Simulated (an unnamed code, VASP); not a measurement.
**Cross-check of TaS2 between VASP and the unnamed code**

Aim: how closely do two programs agree when they are given the same cell, functional and k mesh?

Calculated with the unnamed code; plane waves, with VASP 6.6.1 beside it; single point at PBEsol.

## (1) Starting point

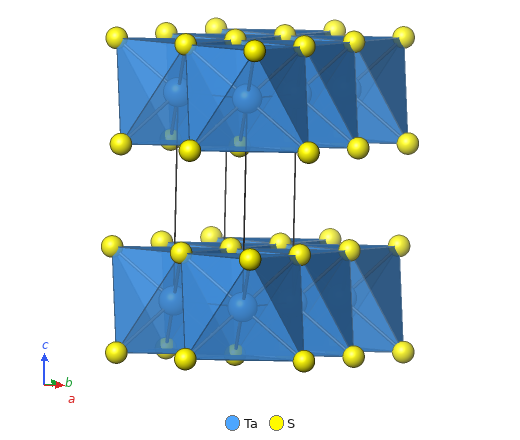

Start, viewed from a free direction; tantalum blue, sulfur yellow. 1×2×1 cells are drawn. Some periodic images of atoms are drawn too.

## (2) VASP: single point, PBEsol

With cell and atoms fixed, the geometry can't cause a difference; cores, projectors, grids and the points listed under the comparison can.

Lines of VASP's logs that name or quote its potential files are left out.

The input, INCAR:

```
SYSTEM = TaS2
PREC = Accurate
ENCUT = 400
EDIFF = 1E-05
NELM = 100
ISMEAR = 0
SIGMA = 0.05
LREAL = .FALSE.
ALGO = Normal
GGA = PS
NBANDS = 17
LASPH = .TRUE.
LORBIT = 11
LWAVE = .FALSE.
LCHARG = .FALSE.
KPAR = 4
```

The input, POSCAR:

```
TaS2
1.0
    3.3660002125      0.0000000000      0.0000000000
   -1.6830001063      2.9150416932      0.0000000000
    0.0000000000      0.0000000000      5.8975000000
Ta S
1 2
Direct
    0.0000000000      0.0000000000      0.0000000000
    0.3333333333      0.6666666667      0.2457178800
    0.6666666667      0.3333333333      0.7542821200
```

The input, KPOINTS:

```
Automatic mesh
0
Gamma
8 8 4
0 0 0
```

PAW data sets: Ta_pv and S (PBE family, release 64).

The run is started by

```console
$ mpirun -np 4 vasp_std
```

Numbers of over 12 decimals in the logs are rounded to 6 here.

The log of the run:

```text
[banner, memory and clock lines left out]
running    4 mpi-ranks, on    1 nodes
 distrk:  each k-point on    1 cores,    4 groups
 distr:  one band on    1 cores,    1 groups

 POSCAR found type information on POSCAR TaS
 POSCAR found :  2 types and       3 ions
|                                                                             |
|               ----> ADVICE to this user running VASP <----                  |
|                                                                             |
|     You enforced a specific xc type in the INCAR file but a different       |
|     [... a line on the potential file left out ...]
|     I HOPE YOU KNOW WHAT YOU ARE DOING!                                     |
|                                                                             |

 LDA part: xc-table for (Slater+PW92), standard interpolation
 POSCAR, INCAR and KPOINTS ok, starting setup
 FFT: planning ... GRIDC
 FFT: planning ... GRID_SOFT
 FFT: planning ... GRID
 WAVECAR not read
 entering main loop
       N       E                     dE             d eps       ncg     rms          rms(c)
DAV:   1     0.126787156780E+03    0.12679E+03   -0.10090E+04  1198   0.991E+02
DAV:   2    -0.206595552502E+02   -0.14745E+03   -0.14493E+03  1599   0.266E+02
DAV:   3    -0.258754805209E+02   -0.52159E+01   -0.51739E+01  1530   0.500E+01
DAV:   4    -0.259298085012E+02   -0.54328E-01   -0.54304E-01  1646   0.564E+00
DAV:   5    -0.259308171251E+02   -0.10086E-02   -0.10085E-02  1614   0.716E-01    0.210E+01
DAV:   6    -0.245960794323E+02    0.13347E+01   -0.53536E+00  1407   0.147E+01    0.108E+01
DAV:   7    -0.244795767284E+02    0.11650E+00   -0.64559E-01  1395   0.478E+00    0.428E+00
DAV:   8    -0.244677004373E+02    0.11876E-01   -0.12207E-01  1607   0.224E+00    0.974E-01
DAV:   9    -0.244648746135E+02    0.28258E-02   -0.76342E-03  1476   0.625E-01    0.372E-01
DAV:  10    -0.244646984907E+02    0.17612E-03   -0.25677E-03  1482   0.312E-01    0.735E-02
DAV:  11    -0.244647161751E+02   -0.17684E-04   -0.20825E-04  1351   0.871E-02    0.306E-02
DAV:  12    -0.244647298075E+02   -0.13632E-04   -0.30037E-05  1398   0.405E-02    0.112E-02
DAV:  13    -0.244647296760E+02    0.13153E-06   -0.89736E-06   714   0.212E-02
   1 F= -.24464730E+02 E0= -.24462112E+02  d E =-.523447E-02
```

Hardware: 4 MPI ranks of Intel Xeon 6975P-C (Granite Rapids), shared host.

Parts of OUTCAR (step 2):

```text
ion  position               nearest neighbor table
   1  0.000  0.000  0.000-   2 2.42   3 2.42   3 2.42   2 2.42   3 2.42   2 2.42
   2  0.333  0.667  0.246-   1 2.42   1 2.42   1 2.42
   3  0.667  0.333  0.754-   1 2.42   1 2.42   1 2.42

  LATTYP: Found a hexagonal cell.
 ALAT       =     3.3660002125
 C/A-ratio  =     1.7520795091

 Subroutine GETGRP returns: Found 12 space group operations
 (whereof 12 operations were pure point group operations)

The static configuration has the point symmetry D_3d.

 Found     35 irreducible k-points:

   k-points           NKPTS =     35   k-points in BZ     NKDIM =     35   number of bands    NBANDS=     17

   dimension x,y,z NGX =    24 NGY =   24 NGZ =   40
   dimension x,y,z NGXF=    48 NGYF=   48 NGZF=   80

   ENCUT  =  400.0 eV  29.40 Ry    5.42 a.u.   5.49  5.49  9.62*2*pi/ulx,y,z

   NELECT =      23.0000    total number of electrons

 k-points in reciprocal lattice and weights: Automatic mesh
   0.00000000  0.00000000  0.00000000       0.004
   0.12500000  0.00000000  0.00000000       0.023
   0.25000000  0.00000000  0.00000000       0.023
   0.37500000  0.00000000  0.00000000       0.023
   0.50000000  0.00000000  0.00000000       0.012
   0.12500000  0.12500000  0.00000000       0.023
   0.25000000  0.12500000  0.00000000       0.047
   0.37500000  0.12500000  0.00000000       0.047
   0.25000000  0.25000000  0.00000000       0.023
[...]
0.25000000  0.25000000  0.50000000       0.023
   0.37500000  0.25000000  0.50000000       0.023

 average (electrostatic) potential at core
       1 -37.8833       2 -86.5212       3 -86.5212

 E-fermi :   5.4253

 k-point     1 :       0.0000    0.0000    0.0000
  band No.  band energies     occupation
    ...
      9       4.0324      2.00000
     10       4.5829      2.00000
     11       4.5829      2.00000
     12       5.3774      1.82413
     13       5.3774      1.82413
     14       5.7376      0.00000
     15       9.5702      0.00000
     16       9.5702      0.00000
     17      10.5147      0.00000

 k-point     2 :       0.1250    0.0000    0.0000
  band No.  band energies     occupation
    ...
      8       1.1837      2.00000
      9       3.0819      2.00000
     10       3.8150      2.00000
     11       4.1666      2.00000
     12       5.3896      1.68733
     13       6.2000      0.00000
     14       6.2540      0.00000
     15       9.1158      0.00000
     16       9.5356      0.00000
     17      11.5996      0.00000

 k-point     3 :       0.2500    0.0000    0.0000
  band No.  band energies     occupation
    ...
      8       1.0839      2.00000
      9       1.3798      2.00000
     10       3.1682      2.00000
     11       3.6325      2.00000
     12       4.9810      2.00000
     13       6.9743      0.00000
     14       7.0272      0.00000
     15       9.6809      0.00000
     16       9.8257      0.00000
     17      12.3499      0.00000

  Total        0.9053072      0.9053072      3.0900565     -0.0000000     -0.0000000      0.0000000
  in kB       25.0656927     25.0656927     85.5559345     -0.0000000     -0.0000000      0.0000000
  external PRESSURE =      45.2291066 kB  Pullay stress =       0.0000000 kB

  energy-cutoff  :      400.00
  volume of cell :       57.87
      direct lattice vectors                 reciprocal lattice vectors
     3.366000212  0.000000000  0.000000000     0.297088514  0.171524133  0.000000000
    -1.683000106  2.915041693  0.000000000     0.000000000  0.343048267  0.000000000
     0.000000000  0.000000000  5.897500000     0.000000000  0.000000000  0.169563374

 POSITION                                       TOTAL-FORCE (eV/Angst)
 -----------------------------------------------------------------------------------
      0.00000      0.00000      0.00000        -0.000000      0.000000      0.000000
     -0.00000      1.94336      1.44912         0.000000     -0.000000      1.135117
      1.68300      0.97168      4.44838        -0.000000      0.000000     -1.135117
 -----------------------------------------------------------------------------------
    total drift:                                0.000000     -0.000000      0.000000

  FREE ENERGIE OF THE ION-ELECTRON SYSTEM (eV)
  ---------------------------------------------------
  free  energy   TOTEN  =       -24.4647296760 eV

  energy  without entropy=      -24.4594952101  energy(sigma->0) =      -24.46211244

 total charge
# of ion       s       p       d       tot
------------------------------------------
    1        0.318   6.237   2.343   8.899
    2        1.346   2.389   0.000   3.735
    3        1.346   2.389   0.000   3.735
--------------------------------------------------
tot          3.010  11.015   2.343  16.368

[... 3 further parts left out ...]
```

The run ends at a pressure of 4.52 GPa, with forces up to 1.1 eV/Å.

## (3) the unnamed code: single point, PBEsol

The unnamed code runs on its default PAW (the set named soft_2) files.

The same cell, functional, mesh and smearing now go to the unnamed code, which takes its cutoff from its data sets.

The input, input.yaml:

```yaml
crystal:
  lattice:
    - [3.3660002125, 0.0, 0.0]
    - [-1.6830001063, 2.9150416932, 0.0]
    - [0.0, 0.0, 5.8975]
  atoms:
    - { symbol: Ta, position: [0.0, 0.0, 0.0] }
    - { symbol: S, position: [0.3333333333, 0.6666666667, 0.24571788] }
    - { symbol: S, position: [0.6666666667, 0.3333333333, 0.75428212] }
hamiltonian:
  xc: pbesol
  pseudopotentials: { kind: paw }
kpoints:
  mp_grid: { grid: [8, 8, 4] }
scf:
  occupations: { method: gaussian, width: 0.05 }
  n_extra_bands: 4
output:
  forces: true
  stress: true
  eigenvalues: true
```

The run is started by

```console
$ dft run input.yaml --threads 2 --pin off --max-ram 4608MiB --backend cpu --events-out ev --progress --plain --runs-dir out
```

The log of the run:

```text
scf.n_extra_bands = 4 over 13 filled bands (N_el = 25.0): the run solves 17 bands
Engine: dft, aarch64-unknown-linux-gnu
Pseudopotentials: kind: paw
Pseudopotential: Ta, paw, valence charge 13, recommended cutoff 420 eV (normal), Ta.paw
Pseudopotential: S, paw, valence charge 6, recommended cutoff 420 eV (normal), S.paw
Functional definition: PBEsol
  exchange = pbesol_x
  correlation = pbesol_c
Crystal: 3 atoms, lattice volume = 57.866 Å³
Basis set: ecut = 420 eV, 1135 PW (Γ), exchange–correlation on 48×48×80 points (8 copies of the dense FFT grid, shifted against one another)
Bands: 17, of which v1, the nominal top of the filled ones, is band 13 counted from 1 (12 counted from 0)
Symmetry: 12 space group operations
Space group: P-3m1 (ITA 164), of the structure as read, at distance tolerance 3.9e-5 Å
k-points: 35 of 256
Non-local potential: Ta, projectors of the file, l = 0: 3, l = 1: 2, l = 2: 2, l = 3: 1
Non-local potential: S, projectors of the file, l = 0: 2, l = 1: 2, l = 2: 2
PAW form: soft (Blöchl's): semilocal exchange-correlation on the pseudo side does not see the compensation charge
PAW frozen core: Ta, regenerated for the run's functional, and the local potential with it (the file was generated under x = pbe(κ = 0.804, μ = 0.219515), c = pbe(β = 0.066725))
PAW frozen core: S, regenerated for the run's functional, and the local potential with it (the file was generated under x = pbe(κ = 0.804, μ = 0.219515), c = pbe(β = 0.066725))
PAW one-centre angular grid: Ta, 590 points (default); XC on 64 Gauss nodes
PAW one-centre angular grid: S, 110 points (default); XC on 64 Gauss nodes
Initial density: superposition of atomic densities (neutral atoms: chi_scale 0, normalization atom), corrected by the library's trained network
Initial wavefunctions: pseudopotential atomic-orbital guess
Functional: x = pbesol(κ = 0.804, μ = 0.123457), c = pbesol(β = 0.046)
SCF iter   1: F=—  HF=-11579.478331 eV  |F-HF|=—  |Δ(HF+E_count)|=         —  Δρ=6.82e-3  dr2=5.04e-2  ethr=1.77e-3  ⟨swp⟩=5.9  Hψ=3419  notcnv=0
preconditioner: auto → LDOS  [metal: Δε(μ)=0.004 eV  Ē_g=8.898 eV  σ=0.050 eV  W_gap=0.04  n_scr=10 (ndim 8)  ℏωp=20.1 eV  f_vac=0.016  D(μ)=4.24/eV (n_scr^D=36)  β→1.0]
SCF iter   2: F=—  HF=-11579.469680 eV  |F-HF|=—  |Δ(HF+E_count)|=   8.65e-3  Δρ=3.46e-3  dr2=1.21e-2  ethr=2.01e-4  ⟨swp⟩=2.8  Hψ=1265  notcnv=0  defer=7
SCF iter   3: F=—  HF=-11579.468607 eV  |F-HF|=—  |Δ(HF+E_count)|=   1.07e-3  Δρ=2.10e-3  dr2=3.74e-3  ethr=4.84e-5  ⟨swp⟩=2.0  Hψ=817  notcnv=0  defer=7
SCF iter   4: F=—  HF=-11579.467768 eV  |F-HF|=—  |Δ(HF+E_count)|=   8.40e-4  Δρ=6.88e-4  dr2=5.90e-4  ethr=1.50e-5  ⟨swp⟩=2.0  Hψ=881  notcnv=0  defer=7
SCF iter   5: F=—  HF=-11579.467681 eV  |F-HF|=—  |Δ(HF+E_count)|=   8.68e-5  Δρ=1.58e-4  dr2=1.61e-5  ethr=2.36e-6  ⟨swp⟩=2.0  Hψ=742  notcnv=0  defer=7
SCF iter   6: F=—  HF=-11579.467685 eV  |F-HF|=—  |Δ(HF+E_count)|=   4.70e-6  Δρ=2.06e-5  dr2=2.42e-7  ethr=6.43e-8  ⟨swp⟩=2.3  Hψ=912  notcnv=0  defer=7
SCF iter   7: F=-11579.467686 eV  HF=-11579.467686 eV  |F-HF|=3.66e-9  |Δ(HF+E_count)|=   1.15e-7  Δρ=3.57e-6  dr2=9.98e-9  ethr=4.00e-10  ⟨swp⟩=7.6  Hψ=2959  notcnv=0
SCF 1 converged in 7 iterations: F = -11579.467686 eV  dr2 = 9.98e-9
  greatest PAW one-centre occupation: 1.000 electrons in one spin orbital (limit 2), on the Ta atom at site 0 (counted from 0), in its partial waves of l = 0
SCF converged after 7 iterations
Free energy (F): -11579.467686 eV
Harris-Foulkes:  -11579.467686 eV  (|F-HF|=3.66e-9)
Internal energy: -11579.462470 eV  (E = F + TS)
E sigma→0 (E₀):  -11579.465078 eV
Entropy (-TS):   -0.005215 eV (-1.738 meV/atom)
Fermi energy:    10.360997 eV
--- Per-component energies (eV) ---
  E_band       = -194.030651
  E_kinetic    = 582.877404
  E_local      = -1459.408600  (includes V_loc(G=0)·N_el)
  E_nonlocal   = 74.636094
  E_hartree    = 556.929455
  E_xc         = -410.659094
  E_vxc        = -380.384401  (∫ρ·V_xc dr)
  E_paw        = -9441.211898  (= ΣΔE_a)
  E_vpaw       = -125.606824  (= ΣTr[D̂ρ^β])
  E_aug_tail   = 0.000125  (compensation charges beyond the density's cutoff)
  E_ewald      = -1482.963502
  E_core_change = 0.337545  (= ΣΔE_core)
  E_smearing   = -0.005215  (= −TS)
  E_closure    = -0.000000  (closes the sum)
  Σ components = -11579.467686   (vs F -11579.467686, Δ=0.00e0)
--- Forces (eV/Å), atoms counted from 1 ---
  atom   1  Ta     0.00000000    -0.00000000     0.00000000
  atom   2  S     -0.00000000    -0.00000000     1.10782900
  atom   3  S     -0.00000000     0.00000000    -1.10782900
  max |Σ_I F_I| component: 2.31e-18 eV/Å
--- Stress (GPa, compression-positive) ---
        2.392396       0.000000       0.000000
        0.000000       2.392396      -0.000000
        0.000000      -0.000000       8.330068
  P = ⅓ Tr σ = 4.3716 GPa (43.716 kbar)
--- Band table (eV; the first three rows and the last of 35) ---
  k-point 0: bands = [... 9 lower, 8.9669, 9.5124, 9.5124, 10.3089, 10.3089, 10.6740, 14.4926, 14.4926]
  k-point 1: bands = [... 9 lower, 7.8723, 9.4514, 9.4514, 10.2957, 10.2957, 11.2782, 14.6779, 14.6779]
  k-point 2: bands = [... 9 lower, 6.8478, 9.3925, 9.3925, 10.2822, 10.2822, 11.5898, 14.8760, 14.8760]
  k-point 34: bands = [... 9 lower, 6.3877, 6.6947, 7.2334, 10.9011, 12.1483, 12.1845, 14.6189, 16.0191]
```

Elapsed: 2 s, on 2 threads of Arm Neoverse N1, shared host; peak memory 0.31 GiB; 3.4 s of CPU time.

The run ends at a pressure of 4.37 GPa, with forces up to 1.1 eV/Å.

## (4) Side by side

Known differences besides the PAW data sets themselves: the data sets hold 25 valence electrons in the unnamed code (default PAW (the set named soft_2) files) and 23 in VASP; the cutoff is 420 eV in the unnamed code and 400 eV in VASP; the unnamed code makes its cores anew for this functional, VASP keeps those of its PBE data sets. Total energies have different zeros and are not compared.

The two programs side by side:

```tsv
quantity	unnamed code	VASP	difference
pressure (GPa)	4.37	4.52	-0.15
```

Forces (eV/Å; atoms numbered as in POSCAR):

```tsv
atom	unnamed code x, y, z	VASP x, y, z
Ta1	0.000, 0.000, 0.000	0.000, 0.000, 0.000
S2	0.000, 0.000, 1.108	0.000, 0.000, 1.135
S3	0.000, 0.000, -1.108	0.000, 0.000, -1.135
```

The forces differ by 13 meV/Å r.m.s., which is 2.4 % of the r.m.s. force of 0.54 eV/Å (both taken over all components).

## (5) What came out

* r.m.s. force difference (single point, PBEsol): 2.4 % of the r.m.s. force

The r.m.s. force difference is 2.4 % of the r.m.s. force (single point, PBEsol), within the 3 % picked in this series as the mark of a large difference. Differences of this kind measure data sets and numerical settings, not the functional's error against experiment.

[Lines on the potential files, build, host, timing and source positions are cut from VASP's logs without a mark.]

[Logs are printed without paths, hosts, clocks, repeated set-up lines and the standing remarks that a program may print on its own settings, such as how far it seeks lower states.]

[Hosts, paths, dates, database ids (printed as entryN), source tags and the programs' standing remarks are cut or masked in the printed files.]
